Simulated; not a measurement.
# Atoms in InBiO₃

InBiO₃ (space group Pna2₁, No. 33), with a = 5.921 Å, b = 5.572 Å and c = 8.194 Å. This is the relaxed structure, by LDA.

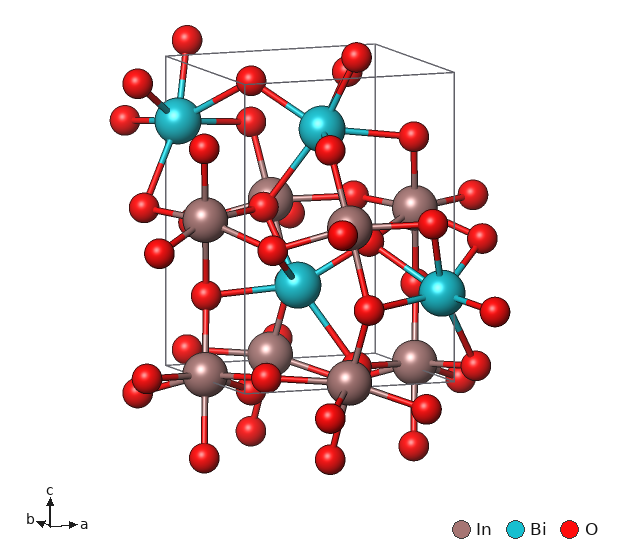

Thin lines mark the conventional cell. Atoms beyond the cell are drawn where they complete the neighbours of those inside.

**How many O atoms surround each In, and how are they arranged?** Six O, at the corners of a distorted octahedron, 2.12–2.22 Å away.

**How many O atoms surround each Bi, and how far away?** Six O, 2.25–2.64 Å away.

**And seen from O: to which atoms is it bound?** To two Bi and two In.

Measured cost: 6.3 min on 4 threads of Arm Neoverse V1, shared host (cell relaxation, LDA, InBiO3, 20 atoms, k-mesh 4×4×4, cutoff 420 eV).
